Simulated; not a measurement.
# Gd2Sn2O7: which magnetic order is lowest, part 2 of 2

A self-consistent run ends on one state, which hangs on the start. Several orders of Gd2Sn2O7 are therefore started and their energies compared.

Plane-wave spin-polarised DFT; first run at PBEsol with U = 6 eV on Gd f; each input names its own settings.

So far, largest site moment (μB): step 2 (start 1: ferro ++++) 6.85; step 3 (start 2: antiferro ++−−) 6.84.

## (4) Order 3, typed as ferri +++−

Level of this step: PBEsol with U = 6 eV on Gd f; plane-wave spin-polarised DFT, collinear, default PAW files, self-consistent single point.

A self-consistent run from these starting moments shows which magnetic state they lead to.

input.yaml reads:

```yaml
crystal:
  lattice:
    - [0.0, 5.24458953, 5.24458953]
    - [5.24458953, 0.0, 5.24458953]
    - [5.24458953, 5.24458953, 0.0]
  atoms:
    - { symbol: Gd, position: [0.625, 0.625, 0.625], spin: 7.0 }
    - { symbol: Gd, position: [0.125, 0.625, 0.625], spin: 7.0 }
    - { symbol: Gd, position: [0.625, 0.625, 0.125], spin: 7.0 }
    - { symbol: Gd, position: [0.625, 0.125, 0.625], spin: -7.0 }
    - { symbol: Sn, position: [0.125, 0.125, 0.125] }
    - { symbol: Sn, position: [0.625, 0.125, 0.125] }
    - { symbol: Sn, position: [0.125, 0.125, 0.625] }
    - { symbol: Sn, position: [0.125, 0.625, 0.125] }
    - { symbol: O, position: [0.5, 0.5, 0.5] }
    - { symbol: O, position: [0.75, 0.75, 0.75] }
    - { symbol: O, position: [0.78923676, 0.78923676, 0.21076324] }
    - { symbol: O, position: [0.03923676, 0.03923676, 0.46076324] }
    - { symbol: O, position: [0.21076324, 0.78923676, 0.21076324] }
    - { symbol: O, position: [0.21076324, 0.78923676, 0.78923676] }
    - { symbol: O, position: [0.78923676, 0.21076324, 0.21076324] }
    - { symbol: O, position: [0.78923676, 0.21076324, 0.78923676] }
    - { symbol: O, position: [0.21076324, 0.21076324, 0.78923676] }
    - { symbol: O, position: [0.46076324, 0.03923676, 0.03923676] }
    - { symbol: O, position: [0.03923676, 0.46076324, 0.46076324] }
    - { symbol: O, position: [0.46076324, 0.46076324, 0.03923676] }
    - { symbol: O, position: [0.46076324, 0.03923676, 0.46076324] }
    - { symbol: O, position: [0.03923676, 0.46076324, 0.03923676] }
magnetization:
  spin_polarized: true
kpoints:
  mp_grid: { grid: [6, 6, 6] }
hamiltonian:
  xc: pbesol
  hubbard: { sites: [{ species: Gd, l: f, u_eff: 6.0 }] }
scf:
  occupations: { method: fermi_dirac, width: 0.02 }
  lower_state_search: "off"
checkpoint:
  write: ground.run
  compress: false
  write_wavefunctions: false
  write_every: 100000
```

Started as:

```
$ dft run input.yaml --threads 32 --pin off --max-ram 143360MiB --backend cuda --events-out ev --progress --plain --runs-dir out
```

Numbers of over 12 decimals in the logs are rounded to 6 here.

The program printed:

```text
[...]
GPU FFT provider: cuFFT
GPU libraries: cuBLAS 13.8.1, cuFFT 12.4.0, cuSOLVER 12.3.2
[...]
Crystal: 22 atoms, lattice volume = 288.512 Å³
Basis set: ecut = 420 eV, 5673 PW (Γ)
Bands: 144, of which v1, the nominal top of the filled ones, is band 106 counted from 1 (105 counted from 0)
Symmetry: 12 space group operations
[...]
k-points: 32 of 216
[...]
Free energy (F): -68584.033660 eV
[...]
Internal energy: -68584.033660 eV  (E = F + TS)
E sigma→0 (E₀):  -68584.033660 eV
Fermi energy:    11.788963 eV
[...]
Occupation matrices written to <dir>
[key lines of the parts left out:]
SCF converged after 15 iterations
Magnetization: 14.0000 μB (113.0000 up, 99.0000 down)
```

The job ended after 3.7 s (1 × NVIDIA GB200 with 32 threads of Arm Neoverse V2, shared host; peak memory 1.6 GiB).

Site moment by atom:

| atom | site moment (μB) |
| --- | --- |
| Gd1 | 6.85 |
| Gd2 | 6.85 |
| Gd3 | 6.85 |
| Gd4 | -6.84 |
| Sn5 | 0.00 |
| Sn6 | 0.00 |
| Sn7 | 0.00 |
| Sn8 | 0.00 |
| O9 | -0.01 |
| O10 | -0.01 |
| O11 | -0.01 |
| O12 | 0.00 |
| O13 | -0.01 |
| O14 | -0.01 |
| O15 | 0.00 |
| O16 | 0.00 |
| O17 | 0.00 |
| O18 | 0.00 |
| O19 | -0.01 |
| O20 | -0.01 |
| O21 | 0.00 |
| O22 | -0.01 |

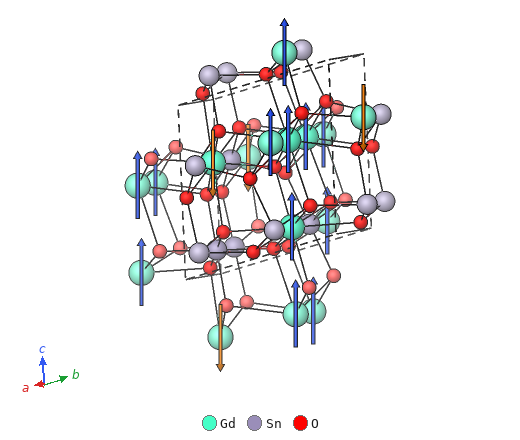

Site moment as arrows, the longest 6.85 μB. Up and down stand for the sign. Arrows give size and sign along the axis of quantisation, drawn up and down the page. The two directions have two colours. Some periodic images of atoms are drawn too.

The run ends ferrimagnetic, with moments up to 6.85 μB, 0.149 meV an atom below the first run in free energy.

## (5) The states side by side

Lowest of the starts tried; no proof of the ground state. Ranking, by row:

| typed order | final state | order kept | energy over the lowest (meV an atom) | energy (meV a magnetic atom) | largest moment (μB) | net moment (μB a cell) | atoms |
| --- | --- | --- | --- | --- | --- | --- | --- |
| antiferro ++-- | antiferromagnetic | yes | 0 | 0 | 6.845 | 0 | 22 |
| ferri +++- | ferrimagnetic | yes | 0.05 | 0.273 | 6.845 | 14 | 22 |
| ferro ++++ | ferromagnetic | yes | 0.198 | 1.09 | 6.845 | 28 | 22 |

## (6) Do the couplings give these energies?

Couplings from a run on the lowest state (constrained moments), the nearest shells, then any above a tenth of the largest J:

| pair | distance (Å) | mean J (meV) | range within the shell (meV) |
| --- | --- | --- | --- |
| Gd–Gd | 3.71 | -0.126 | 0.069 |
| Gd–Gd | 6.42 | -0.00106 | 0 |
| Gd–Gd | 7.42 | 4.7e-4 | 0 |

With E = −Σ J e·e over ordered pairs, summed pair by pair out to 8.29 Å, the orders cost (meV a magnetic atom):

| typed order | self-consistent | from the couplings |
| --- | --- | --- |
| antiferro ++-- | 0.0 | 0.0 |
| ferri +++- | 0.3 | 0.4 |
| ferro ++++ | 1.1 | 1.2 |

## (7) What came out

```yaml
lowest_state_found: antiferromagnetic (typed antiferro ++−−)
largest_site_moment_in_that_state: 6.84 μB
net_moment_a_cell_in_that_state: 0 μB
next_state: ferrimagnetic, 0.273 meV a magnetic atom higher
```

Of the runs that finished, the antiferromagnetic state from the start «antiferro ++−−» lies lowest, with moments up to 6.84 μB, 0.27 meV a magnetic atom below the next, a ferrimagnetic state. The two lowest states lie so close that the mesh, the functional or spin–orbit coupling could swap them. The moments on Gd change by no more than 1 % between the orders, so they keep their size. The couplings rank the orders as the self-consistent runs do; the largest miss is 0.169 meV, on an order at 0.273 meV.

**Limits.** Only 3 distinct collinear end states were compared; further patterns, canted and longer-period orders are not in the ranking. Computed site moments are spin alone, inside a sphere; measured ones hold the orbital part as well. The cell is a computed entry of a database, at its computed volume; whether it is the phase that this substance takes at low temperature was not checked, so the results belong to this structure alone. The program's own search for lower states was off in the run that this rests on. The 4f shell is half filled, so it carries no orbital moment to first order.

Computed beside measured:

```
        quantity  measured  PBEsol with U = 6 eV on Gd f
moment (Gd) (μB)         6                6.84 (+14.1 %)
```

Measured values from arxiv:cond-mat/0602138 (2006).

How well it matches: The moment is off by +14.1 %. No cell relaxation is part of this session.

[Logs and program files are shortened in this print: banners, set-up blocks, solver, clock and traceback lines can be left out without a mark of their own.]

[Logs are printed without paths, hosts, clocks, repeated set-up lines and the standing remarks that a program may print on its own settings, such as how far it seeks lower states.]

[Hosts, paths, dates, database ids (printed as entryN), source tags and the programs' standing remarks are cut or masked in the printed files.]

[Where a cell is said to come from a database of computed structures, the database is the Materials Project.]
